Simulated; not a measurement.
# SbAs: structure and electronic properties, part 2 of 3

This session takes SbAs and sets out to find the equilibrium cell and compute bands, density of states and charges.

DFT r2SCAN+D3(BJ), scalar-relativistic, plane waves, PAW. Earlier steps stand in the parts before.

## 3. Full relaxation

input.yaml

```yaml
crystal:
  lattice:
    - [2.0327141219, 1.1735880455, 3.7165943]
    - [-2.0327141219, 1.1735880455, 3.7165943]
    - [0.0, -2.3471760909, 3.7165943]
  atoms:
    - { symbol: Sb, position: [0.22909841, 0.22909841, 0.22909841] }
    - { symbol: As, position: [0.77089959, 0.77089959, 0.77089959] }
basis:
  ecutwfc: 500
kpoints:
  mp_grid: { grid: [12, 12, 12] }
hamiltonian:
  xc: r2scan
  dispersion: d3bj
scf:
  occupations: { method: gaussian, width: 0.1 }
output:
  forces: true
  stress: true
  eigenvalues: true
  write_density: true
  write_potential: true
  elf: true
  volumetric_format: npy
relax:
  adjacent_minimum: "off"
  f_tol: 0.005
  max_steps: 80
  cell: { stress_tol: 0.05 }
```

On the command line:

```bash
$ dft run input.yaml --threads 2 --pin off --max-ram 5120MiB --backend cpu --events-out ev --progress --plain --runs-dir out
```

Log:

```text
Warning: the engine holds no damping parameters fitted to this dispersion correction and functional, so the run takes those fitted to r2scan beside the three-body term, which d3bj leaves out (hamiltonian.dispersion, under Limitations)
Warning: RAYON_NUM_THREADS=2 ignored (pool sized by the plan → 2); use --threads N
Engine: dft, x86_64-unknown-linux-gnu
Pseudopotentials: kind: paw
Pseudopotential: Sb, paw, valence charge 15, recommended cutoff 500 eV (meta_gga), Sb.paw
Pseudopotential: As, paw, valence charge 15, recommended cutoff 500 eV (meta_gga), As.paw
Functional definition: r2SCAN
  parameter k0 = 0.174
  parameter k1 = 0.065
  parameter a1 = 4.9479
  exchange = r2scan_x(k0 = k0, k1 = k1, a1 = a1)
  correlation = r2scan_c
Crystal: 2 atoms, lattice volume = 53.197 Å³
Basis set: ecut = 500 eV, 1333 PW (Γ), exchange–correlation on 144×144×144 points (64 copies of the dense FFT grid, shifted against one another)
Bands: 19, of which v1, the nominal top of the filled ones, is band 15 counted from 1 (14 counted from 0)
Symmetry: 6 space group operations
Space group: R3m (ITA 160), of the structure as read, at distance tolerance 3.8e-5 Å
k-points: 189 of 1728 (time reversal used)
Non-local potential: Sb, projectors of the file, l = 0: 2, l = 1: 2, l = 2: 2, l = 3: 2
Non-local potential: As, projectors of the file, l = 0: 2, l = 1: 2, l = 2: 3, l = 3: 1
PAW form: soft (Blöchl's): semilocal exchange-correlation on the pseudo side does not see the compensation charge
PAW frozen core: Sb, regenerated for the run's functional (the file was generated under x = pbe(κ = 0.804, μ = 0.2195149727645171), c = pbe(β = 0.06672455060314922))
PAW frozen core: As, regenerated for the run's functional (the file was generated under x = pbe(κ = 0.804, μ = 0.2195149727645171), c = pbe(β = 0.06672455060314922))
PAW one-centre angular grid: Sb, 590 points (default); XC on 160 Gauss nodes
PAW one-centre angular grid: As, 590 points (default); XC on 160 Gauss nodes
Initial density: superposition of atomic densities (neutral atoms: chi_scale 0, normalization atom), corrected by the library's trained network
Initial wavefunctions: pseudopotential atomic-orbital guess
Functional: x = r2scan, c = r2scan; τ floored in thin density (d = 2e-4 eV/Å³)
SCF iter   1: F=—  HF=-11364.103510 eV  |F-HF|=—  |Δ(HF+E_count)|=         —  Δρ=4.79e-3  dr2=1.02e-2  dr2_τ=2.12e-3  ethr=1.77e-3  ⟨swp⟩=5.7  Hψ=17834  notcnv=0
preconditioner: auto → Kerker (q_TF=auto, 2.480 Å⁻¹)  [metal: Δε(μ)=0.006 eV  Ē_g=9.764 eV  σ=0.100 eV  W_gap=0.03  n_scr=14 (ndim 8)  ℏωp=16.1 eV  f_vac=0.006  D(μ)=0.18/eV (n_scr^D=0)]
SCF iter   2: F=—  HF=-11364.112190 eV  |F-HF|=—  |Δ(HF+E_count)|=   8.68e-3  Δρ=2.83e-3  dr2=3.77e-3  dr2_τ=3.53e-5  ethr=3.41e-5  ⟨swp⟩=2.0  Hψ=8694  notcnv=0
SCF iter   3: F=—  HF=-11364.112382 eV  |F-HF|=—  |Δ(HF+E_count)|=   1.93e-4  Δρ=1.28e-3  dr2=9.19e-4  dr2_τ=9.25e-6  ethr=1.26e-5  ⟨swp⟩=2.1  Hψ=4707  notcnv=0
SCF iter   4: F=—  HF=-11364.112436 eV  |F-HF|=—  |Δ(HF+E_count)|=   5.39e-5  Δρ=2.84e-4  dr2=5.94e-5  dr2_τ=6.21e-7  ethr=3.06e-6  ⟨swp⟩=3.0  Hψ=6428  notcnv=0
SCF iter   5: F=—  HF=-11364.112449 eV  |F-HF|=—  |Δ(HF+E_count)|=   1.30e-5  Δρ=1.03e-4  dr2=8.19e-6  dr2_τ=1.02e-7  ethr=1.98e-7  ⟨swp⟩=2.1  Hψ=4239  notcnv=0
SCF iter   6: F=—  HF=-11364.112451 eV  |F-HF|=—  |Δ(HF+E_count)|=   1.81e-6  Δρ=3.06e-5  dr2=5.27e-7  dr2_τ=7.65e-9  ethr=2.73e-8  ⟨swp⟩=2.2  Hψ=4701  notcnv=0
SCF iter   7: F=-11364.112451 eV  HF=-11364.112451 eV  |F-HF|=1.51e-8  |Δ(HF+E_count)|=   2.83e-7  Δρ=9.39e-6  dr2=4.15e-8  dr2_τ=1.82e-9  ethr=3.33e-10  ⟨swp⟩=10.3  Hψ=27931  notcnv=0
SCF 1 converged in 7 iterations: F = -11364.112451 eV  dr2 = 4.15e-8
relax step   1: F+E_penalty+E_count = -11364.11245144 eV  Δ(F+E_penalty+E_count) = +0.000e0 eV  max|allowed force component| = 5.397e-2 eV/Å  Δτ_max = 0.0000 Å  P = -1.356 GPa  Ω = 53.197 Å³  (7 SCF iters, dr2 threshold 1.00e-7 eV, accepted)
Crystal: 2 atoms, lattice volume = 50.587 Å³
Basis set: ecut = 500 eV, 1297 PW (Γ), exchange–correlation on 144×144×144 points (64 copies of the dense FFT grid, shifted against one another)
Initial density: handed on by an earlier stage of this run
Initial wavefunctions: those handed on with the density
iter 1 solved again at ethr=2.38e-6 eV; its pass at ethr=3.10e-3 eV (dr2=7.14e-4 eV) is discarded
SCF iter   1: F=—  HF=-11364.088000 eV  |F-HF|=—  |Δ(HF+E_count)|=         —  Δρ=1.34e-3  dr2=6.71e-4  dr2_τ=1.27e-2  ethr=2.38e-6  ⟨swp⟩=2.0  Hψ=22705  notcnv=0
preconditioner: auto → Kerker (q_TF=auto, 2.501 Å⁻¹)  [metal: Δε(μ)=0.020 eV  Ē_g=10.019 eV  σ=0.100 eV  W_gap=0.11  n_scr=14 (ndim 8)  ℏωp=16.5 eV  f_vac=0.003  D(μ)=0.25/eV (n_scr^D=0)]
SCF iter   2: F=—  HF=-11364.114599 eV  |F-HF|=—  |Δ(HF+E_count)|=   2.66e-2  Δρ=1.14e-3  dr2=7.49e-4  dr2_τ=6.33e-6  ethr=2.24e-6  ⟨swp⟩=3.2  Hψ=9266  notcnv=0
SCF iter   3: F=—  HF=-11364.114654 eV  |F-HF|=—  |Δ(HF+E_count)|=   5.45e-5  Δρ=6.55e-4  dr2=2.62e-4  dr2_τ=2.13e-6  ethr=2.24e-6  ⟨swp⟩=1.0  Hψ=3591  notcnv=0
SCF iter   4: F=—  HF=-11364.114712 eV  |F-HF|=—  |Δ(HF+E_count)|=   5.88e-5  Δρ=1.45e-4  dr2=1.66e-5  dr2_τ=1.54e-7  ethr=8.72e-7  ⟨swp⟩=2.4  Hψ=6315  notcnv=0
SCF iter   5: F=—  HF=-11364.114710 eV  |F-HF|=—  |Δ(HF+E_count)|=   2.88e-6  Δρ=7.22e-5  dr2=4.32e-6  dr2_τ=3.39e-8  ethr=5.52e-8  ⟨swp⟩=2.0  Hψ=6428  notcnv=0
SCF iter   6: F=—  HF=-11364.114709 eV  |F-HF|=—  |Δ(HF+E_count)|=   1.81e-7  Δρ=3.12e-5  dr2=8.65e-7  dr2_τ=3.94e-9  ethr=1.44e-8  ⟨swp⟩=2.0  Hψ=6416  notcnv=0
SCF iter   7: F=—  HF=-11364.114709 eV  |F-HF|=—  |Δ(HF+E_count)|=   6.88e-8  Δρ=1.70e-5  dr2=2.15e-7  dr2_τ=1.98e-9  ethr=2.88e-9  ⟨swp⟩=3.0  Hψ=6452  notcnv=0
SCF iter   8: F=-11364.114709 eV  HF=-11364.114709 eV  |F-HF|=1.91e-8  |Δ(HF+E_count)|=   9.26e-9  Δρ=8.59e-6  dr2=5.85e-8  dr2_τ=5.02e-10  ethr=6.67e-10  ⟨swp⟩=8.9  Hψ=20598  notcnv=0
SCF 2 converged in 8 iterations: F = -11364.114709 eV  dr2 = 5.85e-8
relax step   2: F+E_penalty+E_count = -11364.11470927 eV  Δ(F+E_penalty+E_count) = -2.258e-3 eV  max|allowed force component| = 6.181e-2 eV/Å  Δτ_max = 0.0163 Å  P = +1.290 GPa  Ω = 50.587 Å³  energy of the carried Pulay correction = +2.201e-4 eV  (8 SCF iters, dr2 threshold 2.00e-7 eV, accepted)
Crystal: 2 atoms, lattice volume = 51.643 Å³
Basis set: ecut = 500 eV, 1309 PW (Γ), exchange–correlation on 144×144×144 points (64 copies of the dense FFT grid, shifted against one another)
iter 1 solved again at ethr=6.62e-7 eV; its pass at ethr=3.10e-3 eV (dr2=1.99e-4 eV) is discarded
SCF iter   1: F=—  HF=-11364.113271 eV  |F-HF|=—  |Δ(HF+E_count)|=         —  Δρ=5.92e-4  dr2=1.70e-4  dr2_τ=2.24e-3  ethr=6.62e-7  ⟨swp⟩=2.0  Hψ=23224  notcnv=0
preconditioner: auto → Kerker (q_TF=auto, 2.492 Å⁻¹)  [metal: Δε(μ)=0.036 eV  Ē_g=9.875 eV  σ=0.100 eV  W_gap=0.20  n_scr=14 (ndim 8)  ℏωp=16.3 eV  f_vac=0.006  D(μ)=0.18/eV (n_scr^D=0)]
SCF iter   2: F=—  HF=-11364.119370 eV  |F-HF|=—  |Δ(HF+E_count)|=   6.10e-3  Δρ=5.00e-4  dr2=1.75e-4  dr2_τ=1.46e-6  ethr=5.67e-7  ⟨swp⟩=3.1  Hψ=8317  notcnv=0
SCF iter   3: F=—  HF=-11364.119372 eV  |F-HF|=—  |Δ(HF+E_count)|=   1.71e-6  Δρ=2.71e-4  dr2=5.28e-5  dr2_τ=3.72e-7  ethr=5.67e-7  ⟨swp⟩=1.0  Hψ=3597  notcnv=0
SCF iter   4: F=—  HF=-11364.119381 eV  |F-HF|=—  |Δ(HF+E_count)|=   8.49e-6  Δρ=6.99e-5  dr2=3.08e-6  dr2_τ=3.47e-8  ethr=1.76e-7  ⟨swp⟩=2.0  Hψ=6428  notcnv=0
SCF iter   5: F=—  HF=-11364.119379 eV  |F-HF|=—  |Δ(HF+E_count)|=   1.48e-6  Δρ=5.28e-5  dr2=2.34e-6  dr2_τ=1.84e-8  ethr=1.03e-8  ⟨swp⟩=2.0  Hψ=6428  notcnv=0
SCF iter   6: F=—  HF=-11364.119379 eV  |F-HF|=—  |Δ(HF+E_count)|=   2.42e-7  Δρ=2.32e-5  dr2=4.99e-7  dr2_τ=1.96e-9  ethr=7.81e-9  ⟨swp⟩=2.0  Hψ=5464  notcnv=0
SCF iter   7: F=-11364.119379 eV  HF=-11364.119379 eV  |F-HF|=5.40e-8  |Δ(HF+E_count)|=   4.88e-8  Δρ=1.16e-5  dr2=1.18e-7  dr2_τ=9.76e-10  ethr=6.67e-10  ⟨swp⟩=9.4  Hψ=21826  notcnv=0
SCF 3 converged in 7 iterations: F = -11364.119379 eV  dr2 = 1.18e-7
relax step   3: F+E_penalty+E_count = -11364.11937888 eV  Δ(F+E_penalty+E_count) = -4.670e-3 eV  max|allowed force component| = 2.637e-2 eV/Å  Δτ_max = 0.0064 Å  P = +0.028 GPa  Ω = 51.643 Å³  energy of the carried Pulay correction = +1.298e-4 eV  (7 SCF iters, dr2 threshold 2.00e-7 eV, accepted)
[... 11 lines left out ...]
relax step   4: F+E_penalty+E_count = -11364.11846576 eV  Δ(F+E_penalty+E_count) = +9.131e-4 eV  max|allowed force component| = 1.240e-1 eV/Å  Δτ_max = 0.0146 Å  P = -0.292 GPa  Ω = 51.441 Å³  energy of the carried Pulay correction = +1.469e-4 eV  (6 SCF iters, dr2 threshold 1.10e-7 eV, rejected (line search))
[... 14 lines left out ...]
relax step   5: F+E_penalty+E_count = -11364.11963051 eV  Δ(F+E_penalty+E_count) = -2.516e-4 eV  max|allowed force component| = 5.411e-3 eV/Å  Δτ_max = 0.0024 Å  P = -0.040 GPa  Ω = 51.602 Å³  energy of the carried Pulay correction = +1.332e-4 eV  (10 SCF iters, accepted)
[... 10 lines left out ...]
relax step   6: F+E_penalty+E_count = -11364.12009566 eV  Δ(F+E_penalty+E_count) = -4.651e-4 eV  max|allowed force component| = 1.235e-2 eV/Å  Δτ_max = 0.0053 Å  P = -0.060 GPa  Ω = 51.379 Å³  energy of the carried Pulay correction = +1.521e-4 eV  (6 SCF iters, dr2 threshold 1.62e-7 eV, accepted)
[... 8 lines left out ...]
relax step   7: F+E_penalty+E_count = -11364.12012880 eV  Δ(F+E_penalty+E_count) = -3.314e-5 eV  max|allowed force component| = 2.832e-5 eV/Å  Δτ_max = 0.0001 Å  P = -0.001 GPa  Ω = 51.322 Å³  energy of the carried Pulay correction = +1.570e-4 eV  (4 SCF iters, dr2 threshold 3.08e-8 eV, accepted)
Basis set: ecut = 500 eV, 1309 PW (Γ), exchange–correlation on 128×128×128 points (64 copies of the dense FFT grid, shifted against one another)
Initial wavefunctions: pseudopotential atomic-orbital guess (no wavefunctions were taken with the density)
iter 1 solved again at ethr=8.84e-8 eV; its pass at ethr=3.10e-3 eV (dr2=2.65e-5 eV) is discarded
SCF iter   1: F=—  HF=-11364.119983 eV  |F-HF|=—  |Δ(HF+E_count)|=         —  Δρ=1.62e-5  dr2=2.33e-8  dr2_τ=9.22e-8  ethr=8.84e-8  ⟨swp⟩=3.0  Hψ=27178  notcnv=0
preconditioner: auto → Kerker (q_TF=auto, 2.495 Å⁻¹)  [metal: Δε(μ)=0.044 eV  Ē_g=9.904 eV  σ=0.100 eV  W_gap=0.24  n_scr=14 (ndim 8)  ℏωp=16.4 eV  f_vac=0.004  D(μ)=0.16/eV (n_scr^D=0)]
SCF iter   2: F=—  HF=-11364.119984 eV  |F-HF|=—  |Δ(HF+E_count)|=   4.56e-7  Δρ=9.15e-6  dr2=1.13e-8  dr2_τ=2.30e-9  ethr=7.75e-11  ⟨swp⟩=2.5  Hψ=6677  notcnv=0
SCF iter   3: F=—  HF=-11364.119984 eV  |F-HF|=—  |Δ(HF+E_count)|=   5.11e-8  Δρ=3.78e-6  dr2=3.62e-9  dr2_τ=3.38e-10  ethr=3.76e-11  ⟨swp⟩=2.0  Hψ=4538  notcnv=0
SCF iter   4: F=—  HF=-11364.119984 eV  |F-HF|=—  |Δ(HF+E_count)|=   1.02e-8  Δρ=8.17e-7  dr2=3.55e-10  dr2_τ=8.43e-12  ethr=1.21e-11  ⟨swp⟩=2.0  Hψ=4538  notcnv=0
SCF iter   5: F=-11364.119984 eV  HF=-11364.119984 eV  |F-HF|=7.28e-12  |Δ(HF+E_count)|=  3.91e-10  Δρ=1.66e-7  dr2=1.68e-11  dr2_τ=5.06e-13  ethr=1.00e-12  ⟨swp⟩=5.4  Hψ=19035  notcnv=0
SCF 8 converged in 5 iterations: F = -11364.119984 eV  dr2 = 1.68e-11
relax step   8: F+E_penalty+E_count = -11364.11998357 eV  Δ(F+E_penalty+E_count) = +1.452e-4 eV  max|allowed force component| = 9.264e-5 eV/Å  Δτ_max = 0.0000 Å  P = -0.003 GPa  Ω = 51.322 Å³  stress off target by 9.61e-3 GPa  SCF on the basis re-selected at this cell (its energy is not comparable with the rows above)  (5 SCF iters)
basis re-selected at this cell: Δ(F+E_penalty+E_count) = +1.452e-4 eV, ΔP = -0.002 GPa vs the last step (what re-selecting the basis moved, of the pressure what is left beyond the Pulay correction that the steps carried, after the strain that the cell walked since its last selection, with what the two solves' SCF thresholds leave and, on support functions, any second-order correction that the steps lacked; it is no measure of the basis error at this ecutwfc). The dense FFT grid was sized anew with the basis: this SCF ran on 32×32×32 points, the steps before it on 36×36×36, so part of this shift can come from that change (see relax.cell in the input reference). This SCF's stress stands 9.61e-3 GPa from its target on what of the cell is left free (relax.cell.stress_tol is 5.00e-2 GPa) and its largest allowed force component is 9.26e-5 eV/Å (relax.f_tol is 5.00e-3 eV/Å): within both
SCF converged after 5 iterations
Free energy (F): -11364.119984 eV
Harris-Foulkes:  -11364.119984 eV  (|F-HF|=7.28e-12)
Internal energy: -11364.119185 eV  (E = F + TS)
E sigma→0 (E₀):  -11364.119584 eV
Entropy (-TS):   -0.000799 eV (-0.400 meV/atom)
Fermi energy:    10.451639 eV
--- Per-component energies (eV) ---
  E_band       = -421.946664
  E_kinetic    = 308.780632
  E_local      = -3283.905251  (includes V_loc(G=0)·N_el)
  E_nonlocal   = -307.452546
  E_hartree    = 1660.766939
  E_xc         = -201.515332
  E_vxc        = -187.145836  (∫ρ·V_xc dr)
  E_paw        = -6448.726306  (= ΣΔE_a)
  E_vpaw       = -285.115693  (= ΣTr[D̂ρ^β])
  E_aug_tail   = -0.000007  (compensation charges beyond the density's cutoff)
  E_vtau       = 11.358291  (kinetic-family band-sum trace: ∫τ·v_τ [+ j·A + Jᵃ·Aᵃ] dr)
  E_ewald      = -3090.696968
  E_disp       = -0.418975  (pairwise vdW)
  E_core_change = -0.951371  (= ΣΔE_core)
  E_smearing   = -0.000799  (= −TS)
  E_closure    = -0.000000  (closes the sum)
  Σ components = -11364.119984   (vs F -11364.119984, Δ=0.00e0)
--- Forces (eV/Å), atoms counted from 1 ---
  atom   1  Sb     0.00000000     0.00000000     0.00009178
  atom   2  As    -0.00000000    -0.00000000    -0.00009351
  max |Σ_I F_I| component: 1.73e-6 eV/Å
--- Stress (GPa, compression-positive) ---
        0.000351      -0.000000      -0.000000
       -0.000000       0.000351      -0.000000
       -0.000000      -0.000000      -0.009609
  P = ⅓ Tr σ = -0.0030 GPa (-0.030 kbar)
--- Band table (eV; the first three rows and the last of 189) ---
  k-point 0: bands = ["-26.4176", "-26.4176", "-26.4010", "-26.4010", "-26.3921", "-19.9676", "-19.9676", "-19.9315", "-19.9315", "-19.9219", "-4.0881", "5.0224", "7.9292", "8.2564", "8.2564", "12.5680", "13.4741", "13.4741", "16.6845"]
  k-point 1: bands = ["-26.4175", "-26.4175", "-26.4010", "-26.4010", "-26.3921", "-19.9678", "-19.9669", "-19.9317", "-19.9317", "-19.9214", "-4.0019", "4.6393", "7.9645", "8.2214", "8.3727", "12.6023", "13.2606", "13.3099", "16.2190"]
  k-point 2: bands = ["-26.4174", "-26.4172", "-26.4009", "-26.4009", "-26.3919", "-19.9684", "-19.9652", "-19.9323", "-19.9323", "-19.9201", "-3.7451", "3.7314", "7.9350", "8.1336", "8.7047", "12.4151", "12.7912", "12.8562", "15.8891"]
  k-point 188: bands = ["-26.4174", "-26.4174", "-26.4003", "-26.4003", "-26.3918", "-19.9697", "-19.9697", "-19.9289", "-19.9289", "-19.9198", "-2.6135", "0.5724", "8.6632", "8.6632", "9.9421", "10.8801", "10.8801", "11.9842", "18.4073"]
--- Relaxed structure (7 steps of the walk, 6 accepted, 1 SCFs on fresh bases) ---
  F+E_penalty+E_count = -11364.11998357 eV   max|allowed force component| = 9.264e-5 eV/Å   (the final SCF, on the basis selected at the relaxed cell)
  cell:  # Å, volume = 51.3222 Å³
    - [2.0248272007869397, 1.1690345294530207, 3.6135873777590954]
    - [-2.0248272007869397, 1.1690345294530207, 3.6135873777590954]
    - [-1.6026373312528986e-33, -2.3380690588574273, 3.613587377774823]
  atoms:
    - { symbol: Sb, position: [0.23067775304493615, 0.23067775304493615, 0.23067775304493615] }
    - { symbol: As, position: [0.7693202469550641, 0.7693202469550641, 0.769320246955064] }
```

Run time: 6.1 min. Hardware: 2 threads of Intel Xeon at 2.50GHz (Skylake/Cascade Lake), shared host; peak memory 0.82 GiB.

The steps of the relaxation:

| step | energy from step 1 (eV/cell) | largest force component (eV/Å) | pressure (GPa) | volume (Å³) |
| --- | --- | --- | --- | --- |
| 1 | 0.0000 | 0.0540 | -1.36 | 53.20 |
| 2 | -0.0023 | 0.0618 | 1.29 | 50.59 |
| 3 | -0.0069 | 0.0264 | 0.03 | 51.64 |
| 4 | -0.0060 | 0.1240 | -0.29 | 51.44 |
| 5 | -0.0072 | 0.0054 | -0.04 | 51.60 |
| 6 | -0.0076 | 0.0123 | -0.06 | 51.38 |
| 7 | -0.0077 | 0.0000 | 0.00 | 51.32 |
| 8 | -0.0075 | 0.0001 | 0.00 | 51.32 |

Step 1 is the start. Step 8 repeats the geometry before it on a plane-wave basis chosen anew for that cell, so its energy need not be comparable with the rows above. Step 4 was tried and not accepted.

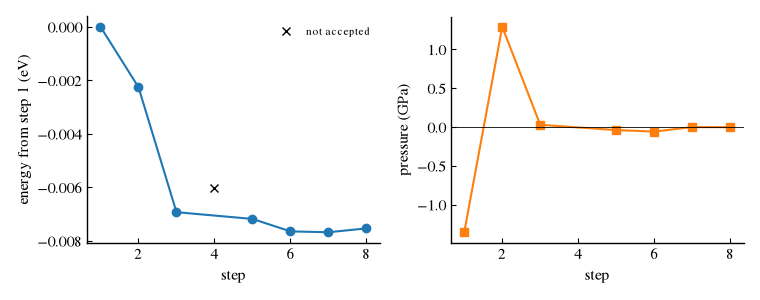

Energy and pressure along the relaxation.

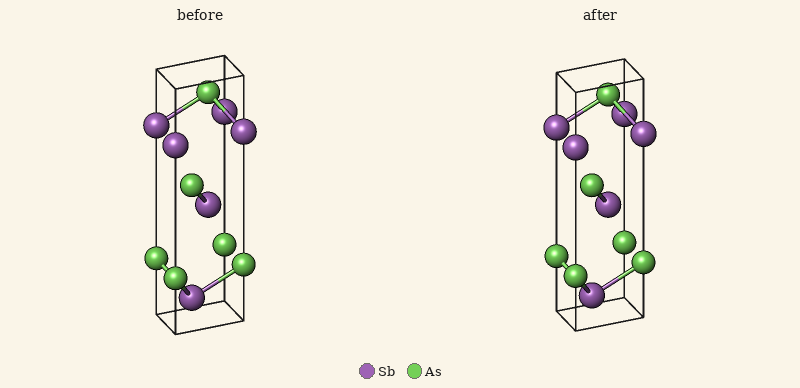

The structure before (left) and after (right) the relaxation, drawn at the same scale.

Lengths and angles in the start's conventional setting:

|  | before | after | change |
| --- | --- | --- | --- |
| a (Å) | 4.065 | 4.050 | -0.4 % |
| b (Å) | 4.065 | 4.050 | -0.4 % |
| c (Å) | 11.150 | 10.841 | -2.8 % |
| volume (Å³/atom) | 26.60 | 25.66 | -3.5 % |
| shortest distance (Å) | 2.729 | 2.719 | -0.4 % |
| space group (0.01 Å) | R3m | R3m | same |

Forces and stress were held to the start's 6 operations: a distortion of lower symmetry was not tested.

Axes a, b and c in the maps are those of this run's conventional cell (a, b, c = 4.050, 4.050, 10.841 Å).

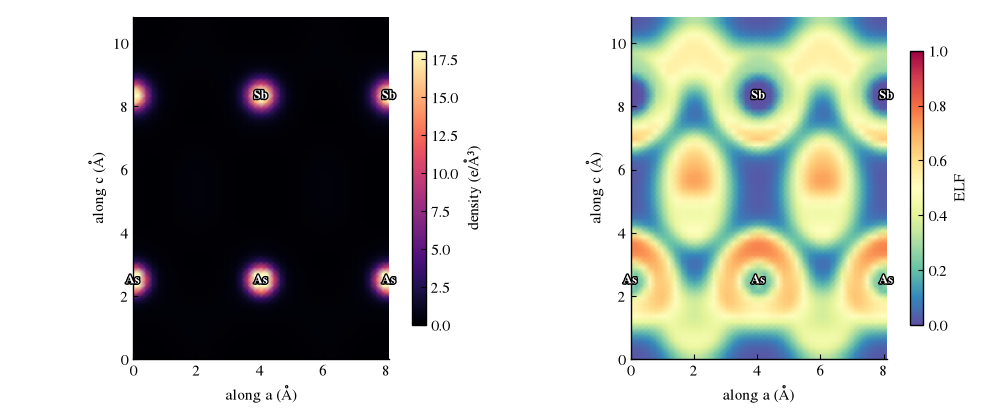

Density (left) and ELF (right) in a lattice plane of the grid's cell (edges 4.05 and 10.84 Å, at 0.000 of the third edge), which holds Sb and As. Only atoms in the plane are labelled; the density scale stops at 18.07 e/Å³. Both are smooth fields of the valence electrons: close to the nuclei they are not physical.

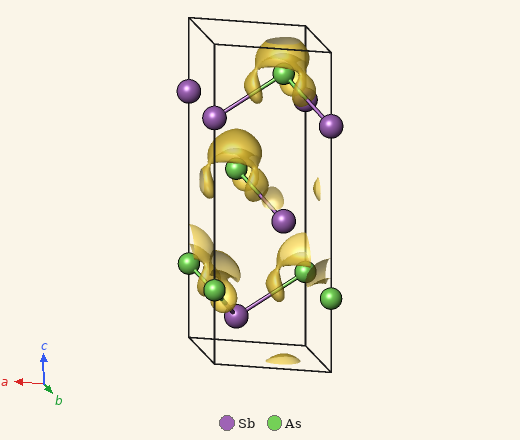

Surface of ELF = 0.67, drawn in one cell.

The highest ELF values outside the cores: 0.77 beside As, off the lines to its neighbours, 1.0 Å from As; 0.73 on the As–Sb line, 1.2 Å from As; 0.64 beside Sb, off the lines to its neighbours, 1.4 Å from Sb.

(Part 2 of 3 ends here.)
